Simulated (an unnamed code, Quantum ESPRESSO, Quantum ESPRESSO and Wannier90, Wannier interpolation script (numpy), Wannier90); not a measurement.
# Fe3Ge: anomalous Hall and Nernst conductivities from Wannier functions

How large a transverse current does the Berry curvature of Fe3Ge drive, and how does it follow the filling?

Calculated with Quantum ESPRESSO and Wannier90; PBE, plane waves, spinors with spin–orbit coupling; Wannier interpolation.

## 1. Set-up

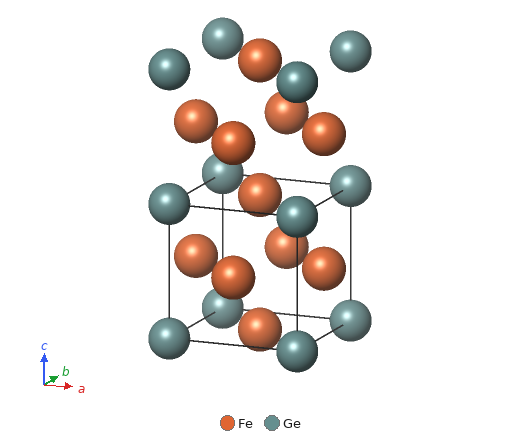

The starting structure, seen slightly off an axis (iron orange, germanium teal). 1×1×2 cells are drawn. Some periodic images of atoms are drawn too.

The cell is taken from the Materials Project. The cell comes from a database of computed structures and need not be a phase that has been made.

## 2. Self-consistent run

Without spin–orbit coupling the anomalous Hall conductivity of a collinear magnet vanishes, so the run uses two-component states. It also sets the energy scale for the windows of the Wannier step. With the coupling on, the direction of the moments lowers the symmetry and decides which components may be finite.

Starting order: parallel moments, majority spin along (0.00, 0.00, 1.00).

File scf.in:

```
&control
  calculation = 'scf', prefix = 'w', outdir = './tmp', pseudo_dir = './pseudo'
/
&system
  ibrav = 0, nat = 4, ntyp = 2
  ecutwfc = 68
  occupations = 'smearing', smearing = 'fd', degauss = 0.003675
  nbnd = 99
  noncolin = .true., lspinorb = .true.
  starting_magnetization(1) = 0.262, angle1(1) = 0.0000, angle2(1) = 0.0000
/
&electrons
  conv_thr = 1e-09, mixing_beta = 0.4, mixing_mode = 'plain', electron_maxstep = 100
/
CELL_PARAMETERS angstrom
 3.66050052 0.00000000 0.00000000
 0.00000000 3.66050052 0.00000000
 0.00000000 0.00000000 3.66050052
ATOMIC_SPECIES
 Fe 1.0 Fe.upf
 Ge 1.0 Ge.upf
ATOMIC_POSITIONS crystal
 Fe 0.00000000 0.50000000 0.50000000
 Fe 0.50000000 0.50000000 0.00000000
 Fe 0.50000000 0.00000000 0.50000000
 Ge 0.00000000 0.00000000 0.00000000
K_POINTS automatic
 5 5 5 0 0 0
```

Command:

```bash
OMP_NUM_THREADS=1 mpirun -n 4 pw.x -nk 4 -in scf.in > scf.out
```

The log of the run:

```text
[excerpt: banner, timings and solver notes left out]
Program PWSCF v.7.5 starts
     bravais-lattice index     =            0
     lattice parameter (alat)  =       6.9173  a.u.
     unit-cell volume          =     330.9924 (a.u.)^3
     number of atoms/cell      =            4
     number of atomic types    =            2
     number of electrons       =        62.00
     number of Kohn-Sham states=           99
     kinetic-energy cutoff     =      68.0000  Ry
     charge density cutoff     =     272.0000  Ry
     scf convergence threshold =      1.0E-09
     mixing beta               =       0.4000
     number of iterations used =            8  plain     mixing
     Exchange-correlation= PBE
                           (   1   4   3   4   0   0   0)
     Noncollinear calculation with spin-orbit
     celldm(1)=   6.917343  celldm(2)=   0.000000  celldm(3)=   0.000000
     celldm(4)=   0.000000  celldm(5)=   0.000000  celldm(6)=   0.000000
     crystal axes: (cart. coord. in units of alat)
               a(1) = (   1.000000   0.000000   0.000000 )
               a(2) = (   0.000000   1.000000   0.000000 )
               a(3) = (   0.000000   0.000000   1.000000 )
     reciprocal axes: (cart. coord. in units 2 pi/alat)
               b(1) = (  1.000000  0.000000  0.000000 )
               b(2) = (  0.000000  1.000000  0.000000 )
               b(3) = (  0.000000  0.000000  1.000000 )
     PseudoPot. # 1 for Fe read from file:
     ./pseudo/Fe.upf
     Pseudo is Norm-conserving + core correction, Zval = 16.0
     Generated using ONCVPSP code by D. R. Hamann
     PseudoPot. # 2 for Ge read from file:
     ./pseudo/Ge.upf
     Pseudo is Norm-conserving + core correction, Zval = 14.0
     Generated using ONCVPSP code by D. R. Hamann
     atomic species   valence    mass     pseudopotential
     Fe               16.00     1.00000     Fe( 1.00)
     Ge               14.00     1.00000     Ge( 1.00)
     16 Sym. Ops., with inversion, found
   Cartesian axes
     site n.     atom                  positions (alat units)
         1        Fe     tau(   1) = (   0.0000000   0.5000000   0.5000000  )
         2        Fe     tau(   2) = (   0.5000000   0.5000000   0.0000000  )
         3        Fe     tau(   3) = (   0.5000000   0.0000000   0.5000000  )
         4        Ge     tau(   4) = (   0.0000000   0.0000000   0.0000000  )
     number of k points=    18  Fermi-Dirac smearing, width (Ry)=  0.0037
                       cart. coord. in units 2pi/alat
[... cut ...]
    16.8129  17.0426  17.1905  17.3515  17.5108  18.6005  18.6268  18.8524
    18.9117  19.2053  19.2276  19.4635  19.4999  19.8917  20.9065  21.0065
    21.0779  22.1605  23.0697  24.1067  26.0342  26.3340  26.5987  26.9065
    27.3709  27.7870  28.9258  29.4394  29.5489  29.9298  31.8574  32.1590
    32.5333  32.5714  33.2639  33.7514  35.2034  35.4786  36.3592  36.8606
    37.2542  37.4197  37.6795
          k = 0.4000 0.4000 0.2000 (  3149 PWs)   bands (ev):
   -70.2103 -70.2020 -70.1972 -67.6644 -67.6553 -67.6503 -37.0197 -36.9967
   -36.9789 -36.5760 -36.5652 -36.4879 -35.8401 -35.7995 -35.7816 -33.9952
   -33.9634 -33.9332 -33.5570 -33.5415 -33.4121 -33.1867 -33.1160 -33.0912
    -6.9138  -6.9089  -6.9027  -6.8945  -6.3370  -6.3354  -6.3242  -6.3164
    -6.3143  -6.3015   8.6891   8.7105  12.2877  12.6969  12.7164  13.0414
    13.8186  14.2648  14.6331  14.8167  14.8332  15.2233  15.3663  15.4404
    15.4994  15.9341  16.0592  16.1148  16.3311  16.3975  16.5153  16.5340
    16.7444  16.9590  17.2891  17.3663  17.4600  18.1404  18.1796  18.7806
    18.8260  18.9492  19.0655  19.1721  19.3535  19.6299  20.0723  20.4468
    20.6310  21.5705  23.6608  24.0915  24.7230  25.0504  26.4455  27.2833
    27.3910  27.7050  30.6971  31.0059  31.0522  31.2311  32.6966  32.9728
    33.0520  33.4269  34.2956  34.7349  36.0390  36.6425  36.8301  36.9667
    37.4597  37.7050  38.0617
     the Fermi energy is    18.3749 ev
!    total energy              =    -930.47947072 Ry
     estimated scf accuracy    <          1.2E-10 Ry
     smearing contrib. (-TS)   =      -0.00110004 Ry
     internal energy E=F+TS    =    -930.47837067 Ry
     The total energy is F=E-TS. E is the sum of the following terms:
     one-electron contribution =    -369.92644678 Ry
     hartree contribution      =     227.87227445 Ry
     xc contribution           =    -150.48901334 Ry
     ewald contribution        =    -637.93518501 Ry
     total magnetization       =    -0.00    -0.00     6.83 Bohr mag/cell
     absolute magnetization    =     7.46 Bohr mag/cell
     convergence has been achieved in  13 iterations
     XML data file, charge density, pseudopotentials, collected wavefunctions
     Called by init_run:
     Called by electrons:
     Called by c_bands:
     Called by *egterg:
     Called by h_psi:
                                        0.00s GPU  (     273 calls)
     General routines
     Parallel routines
=------------------------------------------------------------------------------=
   JOB DONE.
=------------------------------------------------------------------------------=
=------------------------------------------------------------------------------=
   JOB DONE.
=------------------------------------------------------------------------------=
```

It took 85 s on 4 MPI ranks of Arm Neoverse V1, shared host; 5.6 min of CPU time.

Read from the output:

```yaml
fermi_energy: 18.37 eV
magnetization: 0, 0, 6.83 μB
absolute_magnetization: 7.46 μB
```

Spin moment in the sphere by atom:

| atom | x (μB) | y (μB) | z (μB) | size |
| --- | --- | --- | --- | --- |
| Fe1 | 0.00 | 0.00 | 2.37 | 2.37 |
| Fe2 | 0.00 | 0.00 | 2.36 | 2.36 |
| Fe3 | 0.00 | 0.00 | 2.37 | 2.37 |
| Ge4 | 0.00 | 0.00 | -0.13 | 0.13 |

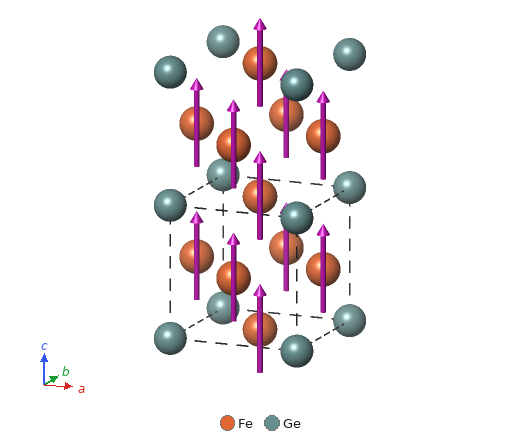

Spin moment in the sphere as arrows, the longest 2.37 μB. 1×1×2 cells are drawn. Some periodic images of atoms are drawn too.

The run ends ferromagnetic, in the typed pattern.

## 3. Reference path

A path that lies mostly off the mesh serves as the test of the interpolation.

File bands.in:

```
&control
  calculation = 'bands', prefix = 'w', outdir = './tmp', pseudo_dir = './pseudo', verbosity = 'low'
/
&system
  ibrav = 0, nat = 4, ntyp = 2
  ecutwfc = 68
  occupations = 'smearing', smearing = 'fd', degauss = 0.003675
  nbnd = 99
  noncolin = .true., lspinorb = .true.
  starting_magnetization(1) = 0.262, angle1(1) = 0.0000, angle2(1) = 0.0000
/
&electrons
  conv_thr = 1e-09, mixing_beta = 0.4, mixing_mode = 'plain', electron_maxstep = 100, diago_full_acc = .true.
/
CELL_PARAMETERS angstrom
 3.66050052 0.00000000 0.00000000
 0.00000000 3.66050052 0.00000000
 0.00000000 0.00000000 3.66050052
ATOMIC_SPECIES
 Fe 1.0 Fe.upf
 Ge 1.0 Ge.upf
ATOMIC_POSITIONS crystal
 Fe 0.00000000 0.50000000 0.50000000
 Fe 0.50000000 0.50000000 0.00000000
 Fe 0.50000000 0.00000000 0.50000000
 Ge 0.00000000 0.00000000 0.00000000
K_POINTS crystal_b
6
 0.00000000 0.00000000 0.00000000 10
 0.00000000 0.50000000 0.00000000 10
 0.50000000 0.50000000 0.00000000 10
 0.00000000 0.00000000 0.00000000 10
 0.50000000 0.50000000 0.50000000 10
 0.00000000 0.50000000 0.00000000 10
```

Command:

```bash
OMP_NUM_THREADS=1 mpirun -n 4 pw.x -nk 4 -in bands.in > bands.out
```

The log of the run:

```text
[excerpt: banner, timings and solver notes left out]
[banner, memory and clock lines left out]
     bravais-lattice index     =            0
     lattice parameter (alat)  =       6.9173  a.u.
     unit-cell volume          =     330.9924 (a.u.)^3
     number of atoms/cell      =            4
     number of atomic types    =            2
     number of electrons       =        62.00
     number of Kohn-Sham states=           99
     kinetic-energy cutoff     =      68.0000  Ry
     charge density cutoff     =     272.0000  Ry
     Exchange-correlation= PBE
[...]
15.6115  15.6315  15.9939  16.2771  16.2845  16.3778  16.3916  16.6745
    16.8366  17.3344  17.3358  17.8203  17.8386  18.1679  18.6134  18.6142
    18.8696  18.9127  19.9431  20.2093  21.2849  21.2850  22.0762  22.3246
    22.5213  22.5221  23.6351  23.6355  24.2411  24.2423  24.6011  25.1221
    25.4477  26.3624  28.1072  28.9999  32.5683  32.5684  33.0763  33.0764
    33.1983  33.3487  33.5328  33.5721  34.3782  34.3785  34.6025  34.8320
    34.8324  34.9951  36.7245
     XML data file, pseudopotentials, collected wavefunctions
                                        0.00s GPU  (     553 calls)
                                        0.00s GPU  (     553 calls)
```

The job ended after 2.1 min (4 MPI ranks).

## 4. States on the Wannier mesh

This interface needs every point of a uniform mesh, without symmetry, and many empty states for the outer window.

File nscf.in:

```
&control
  calculation = 'nscf', prefix = 'w', outdir = './tmp', pseudo_dir = './pseudo', verbosity = 'low'
/
&system
  ibrav = 0, nat = 4, ntyp = 2
  ecutwfc = 68
  occupations = 'smearing', smearing = 'fd', degauss = 0.003675
  nbnd = 160
  noncolin = .true., lspinorb = .true.
  starting_magnetization(1) = 0.262, angle1(1) = 0.0000, angle2(1) = 0.0000
  nosym = .true., noinv = .true.
/
&electrons
  conv_thr = 1e-09, mixing_beta = 0.4, mixing_mode = 'plain', electron_maxstep = 100, diago_full_acc = .true.
/
CELL_PARAMETERS angstrom
 3.66050052 0.00000000 0.00000000
 0.00000000 3.66050052 0.00000000
 0.00000000 0.00000000 3.66050052
ATOMIC_SPECIES
 Fe 1.0 Fe.upf
 Ge 1.0 Ge.upf
ATOMIC_POSITIONS crystal
 Fe 0.00000000 0.50000000 0.50000000
 Fe 0.50000000 0.50000000 0.00000000
 Fe 0.50000000 0.00000000 0.50000000
 Ge 0.00000000 0.00000000 0.00000000
K_POINTS crystal
27
 0.0000000000 0.0000000000 0.0000000000 0.03703704
 0.0000000000 0.0000000000 0.3333333333 0.03703704
 0.0000000000 0.0000000000 0.6666666667 0.03703704
 ... (the rest of the uniform mesh)
```

Command:

```bash
OMP_NUM_THREADS=1 mpirun -n 4 pw.x -nk 4 -in nscf.in > nscf.out
```

The log of the run:

```text
[excerpt: banner, timings and solver notes left out]
[banner, memory and clock lines left out]
     bravais-lattice index     =            0
     lattice parameter (alat)  =       6.9173  a.u.
     unit-cell volume          =     330.9924 (a.u.)^3
     number of atoms/cell      =            4
     number of atomic types    =            2
     number of electrons       =        62.00
     number of Kohn-Sham states=          160
     kinetic-energy cutoff     =      68.0000  Ry
     charge density cutoff     =     272.0000  Ry
[...]
47.4905  47.6034  48.0709  48.2867  48.9568  49.2139  50.6656  50.6772
    51.1772  51.1917  52.5510  52.5941  53.0048  53.0452  53.7037  53.7048
    54.2368  54.2370  56.1146  56.1681  57.9273  57.9999  58.3768  58.4533
    60.6277  60.9067  60.9247  61.0217  61.2590  61.3875  61.4266  61.4433
    62.0986  62.1306  62.5523  62.5884  63.9692  64.4897  65.1128  65.1717
     the Fermi energy is    18.1335 ev
     (compare with:    18.3749 eV, computed in scf)
     XML data file, pseudopotentials, collected wavefunctions
                                        0.00s GPU  (     275 calls)
                                        0.00s GPU  (     275 calls)
```

Wall time 2.2 min (4 MPI ranks); 9 min of CPU time.

## 5. The interface to Wannier90

Overlaps between neighbouring points give spreads and the position operator; the spin matrices serve the spin current.

File pw2wan.in:

```
&inputpp
  outdir = './tmp', prefix = 'w', seedname = 'w'
  write_mmn = .true., write_amn = .true., write_spn = .true., spn_formatted = .true.
/
```

Command:

```bash
OMP_NUM_THREADS=1 mpirun -n 4 pw2wannier90.x -in pw2wan.in > pw2wannier90.out
```

The log of the run:

```text
[excerpt: banner, timings and solver notes left out]
[banner, memory and clock lines left out]
     Reading nscf_save data
     ./tmp/w.save/
     IMPORTANT: XC functional enforced from input :
     Exchange-correlation= PBE
                           (   1   4   3   4   0   0   0)
     Any further DFT definition will be discarded
     Please, verify this is what you really want
     Reading collected, re-writing distributed wavefunctions
      Spin CASE ( non-collinear )
  Wannier mode is: standalone
  -----------------
  *** Reading nnkp
  -----------------
[...]
0.000000    0.500000    0.500000  1  1  1    1.000000
[... cut ...]
  *** Compute  A projections
  Number of local k points =       27
  AMN calculated
  ---------------
  *** Compute  M
  ---------------
  Number of local k points =       27
  MMN calculated
  ------------------
  *** Compute  Spin
  ------------------
  Number of local k points =       27
  SPIN calculated
  *** Orbital terms are not computed
  *** SHC terms are not computed
  ----------------
  *** Write bands
  ----------------
  *** Plot info is not printed
  *** Parity info is not printed
  ------------
  *** Stop pp
  ------------
     Internal routines:
     Internal routines:
```

Run time: 25 s. Hardware: 4 MPI ranks.

## 6. A variant

This run tests a mistake that is easy to make.

File w.win:

```
num_wann = 62
num_bands = 126
exclude_bands = 1-34
dis_win_max = 63.15
dis_froz_max = 20.37
dis_num_iter = 100
dis_conv_tol = 1e-7
dis_mix_ratio = 0.8
num_iter = 0
conv_tol = 1e-6
conv_window = 4
num_print_cycles = 50
guiding_centres = true
spinors = true
spn_formatted = true
write_u_matrices = true
num_iters = 100
begin projections
f=0.000000,0.500000,0.500000:s;p;d
f=0.500000,0.500000,0.000000:s;p;d
f=0.500000,0.000000,0.500000:s;p;d
f=0.000000,0.000000,0.000000:s;p
end projections
begin unit_cell_cart
ang
 3.66050052 0.00000000 0.00000000
 0.00000000 3.66050052 0.00000000
 0.00000000 0.00000000 3.66050052
end unit_cell_cart
begin atoms_frac
Fe 0.00000000 0.50000000 0.50000000
Fe 0.50000000 0.50000000 0.00000000
Fe 0.50000000 0.00000000 0.50000000
Ge 0.00000000 0.00000000 0.00000000
end atoms_frac
mp_grid = 3 3 3
begin kpoints
 0.0000000000 0.0000000000 0.0000000000
 0.0000000000 0.0000000000 0.3333333333
 0.0000000000 0.0000000000 0.6666666667
 ... (the rest of the uniform mesh)
end kpoints
```

Command:

```bash
OMP_NUM_THREADS=1 wannier90.x w > wannier90_bad.out
```

The log of the run:

```text
[excerpt: banners, tables of k-points and intermediate centres left out]
The following section of file w.win contained unrecognised keywords
 num_iters = 100
 Exiting.......
 Unrecognised keyword(s) in input file, see also output file
 (rank: 0)
```

The input was rejected at the start.

The program's message: “Unrecognised keyword(s) in input file, see also output file”

A key was misspelt on purpose.

Wannier90 stops at any keyword that it doesn't know. The line has to be spelt as in its list of keywords or removed.

(Continued in part 2 of 3.)

[Logs and program files are shortened in this print: banners, set-up blocks, solver, clock and traceback lines can be left out without a mark of their own.]

[Logs are printed without paths, hosts, clocks, repeated set-up lines and the standing remarks that a program may print on its own settings, such as how far it seeks lower states.]

[Hosts, paths, dates, database ids (printed as entryN), source tags and the programs' standing remarks are cut or masked in the printed files.]

[Where a cell is said to come from a database of computed structures, the database is the Materials Project.]

[Lattice constants of own cells that a recipe calls measured were typed without a cited source.]
